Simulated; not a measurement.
**GeH6O2Si: inputs that go wrong**

Aim: try 3 inputs for GeH6O2Si as typed, read how each ends, and find what has to change.

The runs use an electronic-structure code, Gaussian basis; the settings change from run to run.

## (1) The geometry

An earlier PBE0-D4 in a triple-zeta def2 set relaxation fixed the geometry.

10 atoms, charge 0, spin multiplicity 1.

Atoms are counted from 1 here; the program's logs count them from 0.

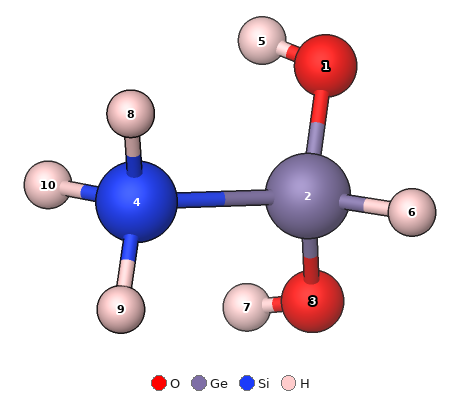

The geometry (oxygen red, germanium purple, silicon blue, hydrogen pink); atoms are numbered from 1 in the order of the file.

## (2) Try 1

The input, in.yaml:

```yaml
crystal:
  periodic: [false, false, false]
  atoms:
    - {symbol: O, position_ang: [-0.496668, 1.009577, -0.899762]}
    - {symbol: Ge, position_ang: [0.039233, 0.696547, 0.058537]}
    - {symbol: O, position_ang: [1.149352, 0.817636, -0.086248]}
    - {symbol: Si, position_ang: [-0.345570, -0.820338, 0.519583]}
    - {symbol: H, position_ang: [-0.540939, 0.437366, -1.325268]}
    - {symbol: H, position_ang: [-0.225461, 1.522741, 0.772270]}
    - {symbol: H, position_ang: [1.631103, 0.287339, -0.463684]}
    - {symbol: H, position_ang: [-1.423789, -0.920579, 0.552959]}
    - {symbol: H, position_ang: [0.165033, -1.226336, 1.239721]}
    - {symbol: H, position_ang: [-0.005537, -1.624325, -0.279398]}
basis:
  gaussian: {orbitals: def2-TZVPD}
hamiltonian: {xc: {name: revPBE}, pseudopotentials: {relativity: scalar}}
output: {forces: true}
```

Launch:

```sh
$ dft run in.yaml --threads 4 --pin off --events-out ev --progress --plain --max-ram 10444MiB
```

The program printed (excerpt; [...] marks lines left out):

```text
Functional definition: revPBE
  name "revPBE"
  cite "Zhang & Yang, Phys. Rev. Lett. 80, 890 (1998) doi:10.1103/PhysRevLett.80.890"
  cite "Perdew, Burke & Ernzerhof, Phys. Rev. Lett. 77, 3865 (1996) doi:10.1103/PhysRevLett.77.3865"
[...]
1322 factors; their error is unknown
[...]
mean field -68995.50831217 eV, -2535.5381636371 hartree, gradient 5.7e-5 eV, S^2 0.000000; 0 other end points of the search recorded, 0 dependent functions left out
[...]
reference -68995.50838621 eV, -2535.5381663581 hartree; 34, 34 occupied and 197, 197 virtual orbitals, 1322 factors
Total energy: -68995.50838621 eV, -2535.5381663581 hartree
Relativity: scalar
Atom 0 at    -0.496668     1.009577    -0.899762 Å, force   -55.282838    54.440155   -82.457109 eV/Å
Atom 1 at     0.039233     0.696547     0.058537 Å, force   -55.511006   -23.966141    95.992214 eV/Å
Atom 2 at     1.149352     0.817636    -0.086248 Å, force   120.083939    20.209408   -10.658686 eV/Å
Atom 3 at    -0.345570    -0.820338     0.519583 Å, force   -10.656108   -11.009914    -5.920868 eV/Å
Atom 4 at    -0.540939     0.437366    -1.325268 Å, force    -4.449711   -23.339451   -23.011270 eV/Å
Atom 5 at    -0.225461     1.522741     0.772270 Å, force    -5.370974    14.803435    14.316572 eV/Å
Atom 6 at     1.631103     0.287339    -0.463684 Å, force    10.410774    -7.665091    -5.918055 eV/Å
Atom 7 at    -1.423789    -0.920579     0.552959 Å, force   -19.221769    -2.502383     1.067138 eV/Å
Atom 8 at     0.165033    -1.226336     1.239721 Å, force    16.761647   -13.597040    25.185340 eV/Å
Atom 9 at    -0.005537    -1.624325    -0.279398 Å, force     3.236047    -7.372978    -8.595276 eV/Å
Dipole moment:     0.214287    -0.163899    -0.267670 e Å
```

Run time: 2.2 s. Hardware: 4 threads of Intel Xeon Platinum 8488C, shared host; peak memory 0.46 GiB.

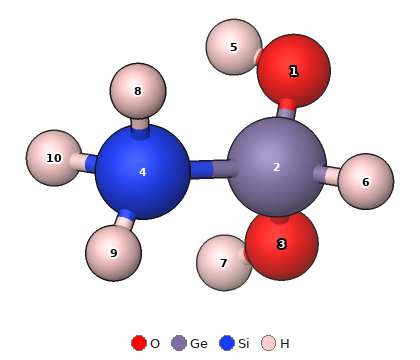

The geometry of this input.

What is wrong: The run converged, but a converged run isn't a right one. The geometry is squeezed well below its size. The shortest distance is 0.71 Å (O1–H5), against 0.96 Å in the relaxed molecule. Its coordinates are also moved off the relaxed structure. Its energy is no property of the relaxed molecule. Fix: use the relaxed coordinates.

## (3) Try 2

The input, in.yaml:

```yaml
crystal:
  periodic: [false, false, false]
  atoms:
    - {symbol: O, position_ang: [-0.551854, 0.961502, -0.856916]}
    - {symbol: Ge, position_ang: [0.043592, 0.568610, 0.047786]}
    - {symbol: O, position_ang: [1.094621, 0.778701, -0.095831]}
    - {symbol: Si, position_ang: [-0.282098, -0.781274, 0.424150]}
    - {symbol: H, position_ang: [-0.441583, 0.485962, -1.262160]}
    - {symbol: H, position_ang: [-0.214725, 1.450229, 0.735495]}
    - {symbol: H, position_ang: [1.331513, 0.273656, -0.441604]}
    - {symbol: H, position_ang: [-1.162276, -0.876742, 0.614399]}
    - {symbol: H, position_ang: [0.134721, -1.001091, 1.377468]}
    - {symbol: H, position_ang: [-0.006152, -1.325979, -0.266093]}
basis:
  gaussian: {orbitals: STO-3G, fitting: {mean_field: def2-universal-jkfit}}
hamiltonian: {xc: {name: LC-wPBE}}
```

The command is unchanged.

The program printed (excerpt; [...] marks lines left out):

```text
Functional definition: LC-wPBE
  name "LC-wPBE"
  cite "Vydrov & Scuseria, J. Chem. Phys. 125, 234109 (2006) doi:10.1063/1.2409292"
  cite "Heyd & Scuseria, J. Chem. Phys. 120, 7274 (2004) doi:10.1063/1.1668634"
  cite "Ernzerhof & Perdew, J. Chem. Phys. 109, 3313 (1998) doi:10.1063/1.476928"
  cite "Perdew, Burke & Ernzerhof, Phys. Rev. Lett. 77, 3865 (1996) doi:10.1103/PhysRevLett.77.3865"
  parent pbe
[...]
656 factors; integrals over basis functions are off by at most 1.6e-2 eV
656 factors; integrals over basis functions are off by at most 3.6e-7 eV
[...]
mean field -67672.35337125 eV, -2486.9131164247 hartree, gradient 4.2e-5 eV, S^2 0.000000; 0 other end points of the search recorded, 0 dependent functions left out
reference -67672.35337125 eV, -2486.9131164248 hartree; 34, 34 occupied and 9, 9 virtual orbitals, 656 factors
Total energy: -67672.35337125 eV, -2486.9131164248 hartree
```

Run time: 0.4 s. Hardware: 4 threads of Intel Xeon Platinum 8488C, shared host; peak memory 0.46 GiB.

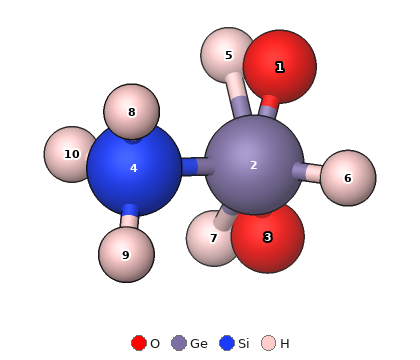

The geometry of this input.

**Diagnosis.** It ended without an error, which proves nothing about the input. The geometry is squeezed well below its size. The shortest distance is 0.63 Å (O1–H5), against 0.96 Å in the relaxed molecule. Its energy is no property of the relaxed molecule. Fix: use the relaxed coordinates.

## (4) Try 3

The input, in.yaml:

```yaml
crystal:
  periodic: [false, false, false]
  atoms:
    - {symbol: O, position_ang: [-0.832061, 1.386792, -1.357840]}
    - {symbol: Ge, position_ang: [0.111453, 1.101049, 0.050903]}
    - {symbol: O, position_ang: [1.873304, 1.203407, -0.165056]}
    - {symbol: Si, position_ang: [-0.440851, -1.329395, 0.723544]}
    - {symbol: H, position_ang: [-0.664517, 0.607656, -2.083301]}
    - {symbol: H, position_ang: [-0.311219, 2.177787, 1.130414]}
    - {symbol: H, position_ang: [2.311116, 0.458704, -0.483927]}
    - {symbol: H, position_ang: [-2.025288, -1.695455, 1.097159]}
    - {symbol: H, position_ang: [0.233415, -1.582805, 2.031243]}
    - {symbol: H, position_ang: [-0.167704, -2.151837, -0.568796]}
basis:
  gaussian: {orbitals: aug-pcseg-2}
hamiltonian: {xc: {name: r2SCAN50}, dispersion: d3bj}
scf: {lower_state_search: light}
relax: {f_tol: 0.0001, max_steps: 3}
```

Launched as before.

The program printed:

```text
Warning: the engine holds no damping parameters fitted to this dispersion correction and functional, so the run takes those fitted to r2scan50 beside the three-body term, which d3bj leaves out (hamiltonian.dispersion, under Limitations)
Functional definition: r2SCAN50
  name "r2SCAN50"
  cite "Bursch, Neugebauer, Ehlert & Grimme, J. Chem. Phys. 156, 134105 (2022) doi:10.1063/5.0086040"
  cite "Furness, Kaplan, Ning, Perdew & Sun, J. Phys. Chem. Lett. 11, 8208 (2020) doi:10.1021/acs.jpclett.0c02405"
  cite "Furness, Kaplan, Ning, Perdew & Sun, J. Phys. Chem. Lett. 11, 9248 (2020) doi:10.1021/acs.jpclett.0c03077"
  parent r2scan
  parameter a = 0.5
  parameter k0 = 0.174
  parameter k1 = 0.065
  parameter a1 = 4.9479
  exchange = (1 - a)*r2scan_x(k0 = k0, k1 = k1, a1 = a1) + a*exact_x
  correlation = r2scan_c
1659 factors; their error is unknown
mean field evaluation 1: about -68578.0910 eV, gradient 6.3e1 eV
mean field evaluation 2: about -68573.9060 eV, gradient 7.9e1 eV
mean field evaluation 4: about -68584.5696 eV, gradient 1.2e0 eV
mean field evaluation 8: about -68584.5748 eV, gradient 2.2e-2 eV
mean field evaluation 16: about -68585.2324 eV, gradient 5.6e-5 eV
mean field -68585.23241368 eV, -2520.4608024624 hartree, gradient 1.3e-5 eV, S^2 0.000000; 0 other end points of the search recorded, 0 dependent functions left out
the calculation of the forces begins
reference -68585.23242826 eV, -2520.4608029983 hartree; 34, 34 occupied and 305, 305 virtual orbitals, 1659 factors
relax step   1: F+E_penalty+E_count = -68585.30778225 eV  Δ(F+E_penalty+E_count) = +0.000e0 eV  max|allowed force component| = 4.310e0 eV/Å  Δτ_max = 0.0000 Å  (31 SCF iters, accepted)
these checks for a lower state are left out or cut short: starts, cluster_reference, orbital_swaps, neighbouring_geometries, increment
1659 factors; their error is unknown
mean field -68586.29146376 eV, -2520.4997218351 hartree, gradient 1.9e-5 eV, S^2 0.000000; 0 other end points of the search recorded, 0 dependent functions left out
the calculation of the forces begins
reference -68586.29147758 eV, -2520.4997223431 hartree; 34, 34 occupied and 305, 305 virtual orbitals, 1659 factors
relax step   2: F+E_penalty+E_count = -68586.36635064 eV  Δ(F+E_penalty+E_count) = -1.059e0 eV  max|allowed force component| = 1.525e0 eV/Å  Δτ_max = 0.1942 Å  (41 SCF iters, accepted)
these checks for a lower state are left out or cut short: starts, cluster_reference, orbital_swaps, neighbouring_geometries, increment
1659 factors; their error is unknown
mean field evaluation 32: about -68586.3683 eV, gradient 1.1e-5 eV
mean field -68586.36829465 eV, -2520.5025453182 hartree, gradient 1.1e-5 eV, S^2 0.000000; 0 other end points of the search recorded, 0 dependent functions left out
the calculation of the forces begins
reference -68586.36830825 eV, -2520.5025458181 hartree; 34, 34 occupied and 305, 305 virtual orbitals, 1659 factors
relax step   3: F+E_penalty+E_count = -68586.44395485 eV  Δ(F+E_penalty+E_count) = -7.760e-2 eV  max|allowed force component| = 5.919e-1 eV/Å  Δτ_max = 0.1937 Å  (34 SCF iters, accepted)
Error: geometry relaxation did not converge after 3 steps: max|allowed force component| = 5.92e-1 eV/Å (threshold 1.0e-4). Raise `relax.max_steps` over both its present limit and 3, loosen `relax.f_tol`, or start from a geometry closer to equilibrium. Where this run's directory can be resumed (`checkpoint.write`), a resume goes on for up to `relax.max_steps` more
```

Run time: 26 s. Hardware: 4 threads of Intel Xeon Platinum 8488C, shared host; peak memory 1.5 GiB.

Diagnosis: It stopped unconverged. The relaxation is allowed too few steps for its threshold. The start was also shaken off the relaxed geometry, so there is far to go. To mend it, raise relax.max_steps.

## (5) Summary

| try | level | ended | cause | time |
| --- | --- | --- | --- | --- |
| 1 | revPBE/def2-TZVPD | converged | the geometry is squeezed well below its size | 2.2 s |
| 2 | LC-wPBE/STO-3G | converged | the geometry is squeezed well below its size | 0.4 s |
| 3 | r2SCAN50/aug-pcseg-2 | not converged | the relaxation is allowed too few steps for its threshold | 26 s |

**Reading.** 2 converged, 1 not converged. The dangerous case is the input that converges on a wrong geometry, charge, spin, basis or grid: often only a look at the input shows it.
